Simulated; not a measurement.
# Spin waves in RbFeO₂

RbFeO₂ in the cubic space group Fd3̄m, a = 8.593 Å. Magnons computed with LDA with a Hubbard term (U − J = 4.5 eV on Fe, a chosen value on which the result depends), from exchange couplings between the atomic moments.

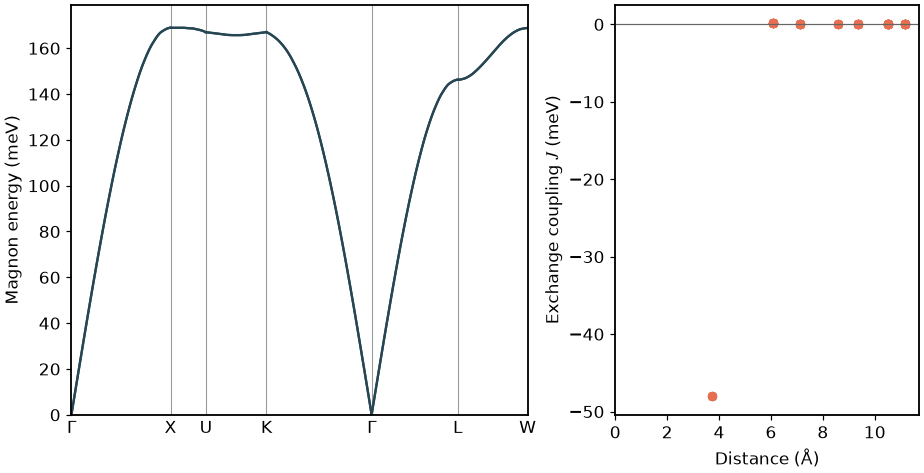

The order computed is antiferromagnetic, with moments of 3.52 μB on Fe. It is the lowest of the few orders that were tried for this material, which needn't be the order found in nature. Two branches, one for each magnetic atom of the cell and coinciding, reach up to 168.9 meV, at X and W. From Γ towards X the energy starts out roughly in proportion to the wavevector, as it should in an antiferromagnet. The right-hand panel shows the strongest couplings. The largest, −48.0 meV between Fe atoms 3.72 Å apart, favours antiparallel moments. Energies are minus the sum of J e·e′ over all pairs, each counted twice, with unit vectors e. The energy of a magnon is set by couplings divided by the moment that turns. Here that is 4.6 μB an atom, more than the 3.5 μB inside the region counted as the atom: part of the spin density lies outside it. Spin–orbit coupling, which would open a small gap at Γ, is left out.

The run says nothing on whether this crystal structure is the stable one.

Cost of the run (SCF, exchange couplings and bands, from a saved state, LDA+U, spin-polarised, RbFeO2, 8 atoms, k-mesh 6×6×6, cutoff 420 eV): 2.6 min of wall time on 4 threads of Arm Neoverse V1, shared host. The earlier runs whose files it reads are not counted.
